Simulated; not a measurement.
**Geometry relaxation, with input and output: CH₇BOSi (part 1 of 2)**

The run: geometry relaxation of CH₇BOSi, SMILES CB(O)[SiH3]. Method and program: RKS PBE0-D4/def2-TZVP.

The geometry: PBE-D4/def2-SVP start. Figures and captions count atoms from 1; the log counts them from 0 in places.

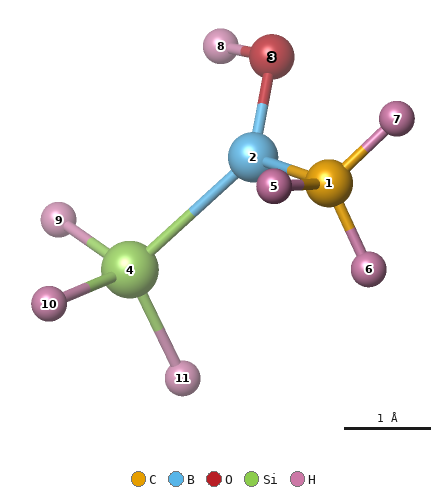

The input geometry (ball-and-stick view, seen at a tilt; atoms are numbered from 1 in the order of the input).

## Key numbers

- outcome: converged
- total energy: −11747.2509 eV
- mean-field energy: −11747.0925 eV
- dispersion energy: −0.1584 eV
- SCF solution under orbital rotations: stable
- largest force (length of the vector) at the end: 0.004 eV/Å
- dipole moment: 0.51 D
- hardware: 2 threads of Intel Xeon @ 2.50GHz, 15 GiB of memory available, shared host
- wall time: 63 s (CPU time 2 min)
- peak memory: 0.4 GiB

## Input
```yaml
crystal:
  periodic: [false, false, false]
  atoms:
    - {symbol: C, position_ang: [-1.263119, 1.033785, 0.282931]}
    - {symbol: B, position_ang: [-0.273548, -0.176746, 0.457747]}
    - {symbol: O, position_ang: [-0.482457, -1.023276, 1.511376]}
    - {symbol: Si, position_ang: [1.282985, -0.489757, -0.845727]}
    - {symbol: H, position_ang: [-0.710361, 1.990177, 0.417268]}
    - {symbol: H, position_ang: [-1.671206, 1.075928, -0.749696]}
    - {symbol: H, position_ang: [-2.103791, 1.011838, 1.005626]}
    - {symbol: H, position_ang: [0.178353, -1.738306, 1.561425]}
    - {symbol: H, position_ang: [2.193300, -1.605852, -0.377794]}
    - {symbol: H, position_ang: [2.136012, 0.741871, -1.026401]}
    - {symbol: H, position_ang: [0.779433, -0.876762, -2.216056]}
basis:
  gaussian: {orbitals: def2-TZVP}
hamiltonian: {xc: pbe0, dispersion: d4}
relax: {f_tol: 0.005, max_steps: 150}
```

Run as:
```bash
dft run in.yaml --threads 2 --pin off --events-out ev --progress --plain --max-ram 4352MiB
```

## Output
```
Functional definition: PBE0
  name "PBE0"
  cite "Adamo & Barone, J. Chem. Phys. 110, 6158 (1999) doi:10.1063/1.478522"
  cite "Perdew, Burke & Ernzerhof, Phys. Rev. Lett. 77, 3865 (1996) doi:10.1103/PhysRevLett.77.3865"
  parent pbe
  parameter a = 0.25
  parameter kappa = 0.804
  parameter beta = 0.06672455060314922
  exchange = (1 - a)*pbe_x(kappa = kappa, mu = beta*pi^2/3) + a*exact_x
  correlation = pbe_c(beta = beta)
1076 factors; their error is unknown
mean field evaluation 1: about -11739.2862 eV, gradient 6.3e1 eV
mean field evaluation 2: about -11732.3516 eV, gradient 8.5e1 eV
mean field evaluation 4: about -11746.9936 eV, gradient 4.0e0 eV
mean field evaluation 8: about -11747.0291 eV, gradient 2.7e-2 eV
mean field evaluation 16: about -11747.0604 eV, gradient 1.8e-5 eV
mean field -11747.06038264 eV, -431.6965066184 hartree, gradient 1.8e-5 eV, S^2 0.000000; 0 other end points of the search recorded, 0 dependent functions left out
the calculation of the forces begins
reference -11747.06041702 eV, -431.6965078818 hartree; 20, 20 occupied and 152, 152 virtual orbitals, 1076 factors
relax step   1: F+E_penalty+E_count = -11747.21819387 eV  Δ(F+E_penalty+E_count) = +0.000e0 eV  max|allowed force component| = 5.762e-1 eV/Å  Δτ_max = 0.0000 Å  (27 SCF iters, accepted)
these checks for a lower state are left out or cut short: starts, cluster_reference, orbital_swaps, neighbouring_geometries, increment
1076 factors; their error is unknown
mean field -11747.08910004 eV, -431.6975619635 hartree, gradient 1.7e-5 eV, S^2 0.000000; 0 other end points of the search recorded, 0 dependent functions left out
[... from here on the field's lines of each further geometry are left out, up to the last ...]
relax step   2: F+E_penalty+E_count = -11747.24744058 eV  Δ(F+E_penalty+E_count) = -2.925e-2 eV  max|allowed force component| = 1.794e-1 eV/Å  Δτ_max = 0.0210 Å  (31 SCF iters, accepted)
relax step   3: F+E_penalty+E_count = -11747.24975524 eV  Δ(F+E_penalty+E_count) = -2.315e-3 eV  max|allowed force component| = 5.930e-2 eV/Å  Δτ_max = 0.0096 Å  (32 SCF iters, accepted)
relax step   4: F+E_penalty+E_count = -11747.24986694 eV  Δ(F+E_penalty+E_count) = -1.117e-4 eV  max|allowed force component| = 3.627e-2 eV/Å  Δτ_max = 0.0082 Å  (32 SCF iters, accepted)
relax step   5: F+E_penalty+E_count = -11747.25031338 eV  Δ(F+E_penalty+E_count) = -4.464e-4 eV  max|allowed force component| = 1.381e-2 eV/Å  Δτ_max = 0.0209 Å  (31 SCF iters, accepted)
relax step   6: F+E_penalty+E_count = -11747.25042817 eV  Δ(F+E_penalty+E_count) = -1.148e-4 eV  max|allowed force component| = 1.622e-2 eV/Å  Δτ_max = 0.0166 Å  (31 SCF iters, accepted)
relax step   7: F+E_penalty+E_count = -11747.25054091 eV  Δ(F+E_penalty+E_count) = -1.127e-4 eV  max|allowed force component| = 2.505e-2 eV/Å  Δτ_max = 0.0228 Å  (31 SCF iters, accepted)
relax step   8: F+E_penalty+E_count = -11747.25065709 eV  Δ(F+E_penalty+E_count) = -1.162e-4 eV  max|allowed force component| = 2.775e-2 eV/Å  Δτ_max = 0.0269 Å  (30 SCF iters, accepted)
relax step   9: F+E_penalty+E_count = -11747.25074781 eV  Δ(F+E_penalty+E_count) = -9.072e-5 eV  max|allowed force component| = 2.024e-2 eV/Å  Δτ_max = 0.0234 Å  (31 SCF iters, accepted)
relax step  10: F+E_penalty+E_count = -11747.25078220 eV  Δ(F+E_penalty+E_count) = -3.439e-5 eV  max|allowed force component| = 2.199e-2 eV/Å  Δτ_max = 0.0183 Å  (31 SCF iters, accepted)
relax step  11: F+E_penalty+E_count = -11747.25083892 eV  Δ(F+E_penalty+E_count) = -5.672e-5 eV  max|allowed force component| = 1.756e-2 eV/Å  Δτ_max = 0.0034 Å  (32 SCF iters, accepted)
relax step  12: F+E_penalty+E_count = -11747.25088044 eV  Δ(F+E_penalty+E_count) = -4.152e-5 eV  max|allowed force component| = 3.142e-3 eV/Å  Δτ_max = 0.0065 Å  (32 SCF iters, accepted)
relax step  13: F+E_penalty+E_count = -11747.25089297 eV  Δ(F+E_penalty+E_count) = -1.253e-5 eV  max|allowed force component| = 4.451e-3 eV/Å  Δτ_max = 0.0098 Å  (31 SCF iters, accepted)
relax step  14: F+E_penalty+E_count = -11747.25090591 eV  Δ(F+E_penalty+E_count) = -1.295e-5 eV  max|allowed force component| = 4.671e-3 eV/Å  Δτ_max = 0.0165 Å  (31 SCF iters, accepted)
the calculation of the forces begins
reference -11747.09250082 eV, -431.6976869397 hartree; 20, 20 occupied and 152, 152 virtual orbitals, 1076 factors
relax step  15: F+E_penalty+E_count = -11747.25090944 eV  Δ(F+E_penalty+E_count) = -3.524e-6 eV  max|allowed force component| = 3.314e-3 eV/Å  Δτ_max = 0.0082 Å  (32 SCF iters, accepted)
1076 factors; their error is unknown
mean field evaluation 128: about -11747.0925 eV, gradient 2.5e-2 eV
```

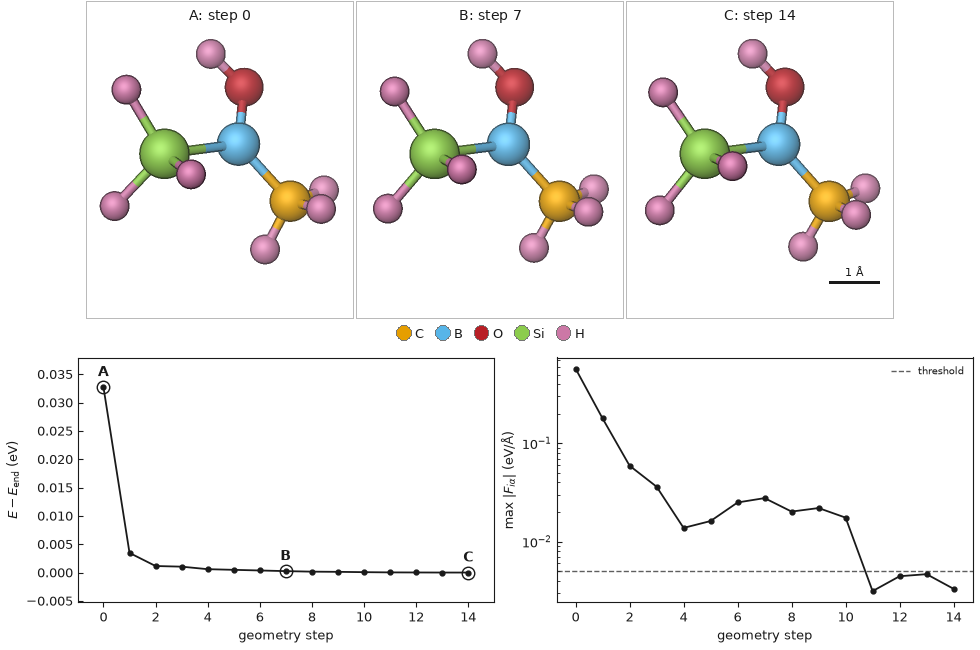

Frames of the relaxation (ball-and-stick view, seen at a tilt) above the curves, on which the letters mark them (the first geometry is step 0 here and step 1 in the log).

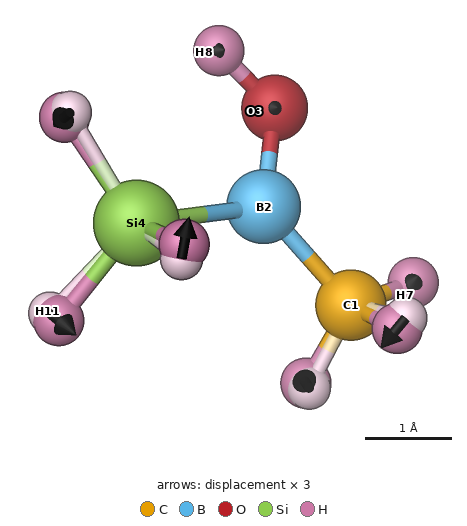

Start (faint) and end (solid) with the displacements as black arrows, magnified 3 times (ball-and-stick view, seen at a tilt). The two geometries are laid on each other by the best rigid fit. After 14 geometry steps the energy has fallen by 0.033 eV. The largest force component goes from 0.58 to 0.0033 eV/Å. The largest moves after the best rigid fit, 0.17 Å, are those of H10 and H11. Largest moves by element: H 0.17 Å, O 0.05 Å, C 0.02 Å, B 0.02 Å, Si 0.01 Å. Among the contacts that change: Si4–H10 1.509 → 1.491 Å, C1–H5 1.113 → 1.096 Å, C1–H7 1.109 → 1.093 Å, O3–H8 0.975 → 0.961 Å. (Atoms are counted from 1 in the order of the input.)

```
mean field -11747.09246666 eV, -431.6976856846 hartree, gradient 7.9e-5 eV, S^2 0.000000; 1 other end points of the search recorded, 0 dependent functions left out
the calculation of the forces begins
reference -11747.09250082 eV, -431.6976869397 hartree; 20, 20 occupied and 152, 152 virtual orbitals, 1076 factors
Total energy: -11747.25094359 eV, -431.7035096042 hartree
Atom 0 at    -1.269650     1.015569     0.267924 Å, force     0.000399     0.001670    -0.000185 eV/Å
Atom 1 at    -0.263086    -0.166181     0.454359 Å, force    -0.001602    -0.002275    -0.001333 eV/Å
Atom 2 at    -0.447803    -0.991239     1.518119 Å, force     0.003026     0.001328    -0.000962 eV/Å
Atom 3 at     1.286012    -0.483426    -0.841485 Å, force    -0.001721     0.001851     0.003314 eV/Å
Atom 4 at    -0.739503     1.974683     0.265081 Å, force    -0.001973    -0.002284    -0.000038 eV/Å
Atom 5 at    -1.760924     0.951813    -0.709553 Å, force     0.000960     0.000224     0.003068 eV/Å
Atom 6 at    -2.037767     1.043039     1.044476 Å, force     0.001224     0.000549    -0.002208 eV/Å
Atom 7 at     0.199811    -1.697740     1.582393 Å, force    -0.002024    -0.000723     0.000678 eV/Å
Atom 8 at     2.093437    -1.677381    -0.444656 Å, force     0.000905    -0.001314     0.000487 eV/Å
Atom 9 at     2.207998     0.687303    -0.885100 Å, force     0.001743     0.001605    -0.000616 eV/Å
Atom 10 at     0.797077    -0.713540    -2.230859 Å, force    -0.000938    -0.000631    -0.002204 eV/Å
Dipole moment:     0.032724    -0.084037     0.054420 e Å
```

## Trajectory as extended XYZ (Å, eV, eV/Å), 15 frames, from step=1 to step=15
```
11
Properties=species:S:1:pos:R:3:forces:R:3 step=1 energy=-11747.21819
C    -1.2631    1.0338    0.2829   -0.1382   0.2326  -0.0357
B    -0.2735   -0.1767    0.4577   -0.1468  -0.0209   0.1537
O    -0.4825   -1.0233    1.5114    0.5762  -0.2725  -0.3005
Si    1.2830   -0.4898   -0.8457    0.2025  -0.0561  -0.1675
H    -0.7104    1.9902    0.4173   -0.2551  -0.4344  -0.0522
H    -1.6712    1.0759   -0.7497    0.1698  -0.0285   0.4858
H    -2.1038    1.0118    1.0056    0.3923   0.0143  -0.3540
H     0.1784   -1.7383    1.5614   -0.4884   0.4992  -0.0040
H     2.1933   -1.6059   -0.3778   -0.2055   0.2330  -0.0840
H     2.1360    0.7419   -1.0264   -0.1912  -0.2495   0.0596
H     0.7794   -0.8768   -2.2161    0.0844   0.0828   0.2989
11
Properties=species:S:1:pos:R:3:forces:R:3 step=2 energy=-11747.24744
C    -1.2570    1.0299    0.2802   -0.0437   0.0752  -0.0209
B    -0.2708   -0.1752    0.4487   -0.0606   0.0040   0.0908
O    -0.4737   -1.0179    1.4995    0.1794  -0.0628  -0.1282
Si    1.2820   -0.4898   -0.8448    0.0311  -0.0079  -0.0407
H    -0.7114    1.9774    0.4119   -0.0707  -0.1309  -0.0171
H    -1.6686    1.0710   -0.7386    0.0512  -0.0098   0.1363
H    -2.0862    1.0075    0.9979    0.1120  -0.0043  -0.0938
H     0.1788   -1.7262    1.5504   -0.1447   0.1235   0.0269
H     2.1761   -1.5977   -0.3736   -0.0499   0.0579  -0.0257
H     2.1225    0.7348   -1.0119   -0.0395  -0.0671   0.0067
H     0.7737   -0.8711   -2.1990    0.0354   0.0223   0.0657
11
Properties=species:S:1:pos:R:3:forces:R:3 step=3 energy=-11747.24976
C    -1.2550    1.0282    0.2802    0.0075   0.0057   0.0087
B    -0.2673   -0.1714    0.4516   -0.0593  -0.0184  -0.0069
O    -0.4748   -1.0161    1.4968    0.0444   0.0342  -0.0382
Si    1.2793   -0.4880   -0.8460    0.0200   0.0011   0.0092
H    -0.7145    1.9729    0.4116    0.0033   0.0107  -0.0008
H    -1.6644    1.0664   -0.7344   -0.0011  -0.0049  -0.0087
H    -2.0810    1.0026    0.9943   -0.0062  -0.0030   0.0091
H     0.1749   -1.7209    1.5554   -0.0073  -0.0258   0.0236
H     2.1678   -1.5946   -0.3772    0.0048  -0.0085   0.0018
H     2.1222    0.7293   -1.0128    0.0068   0.0073   0.0021
H     0.7782   -0.8655   -2.1988   -0.0131   0.0016   0.0001
```
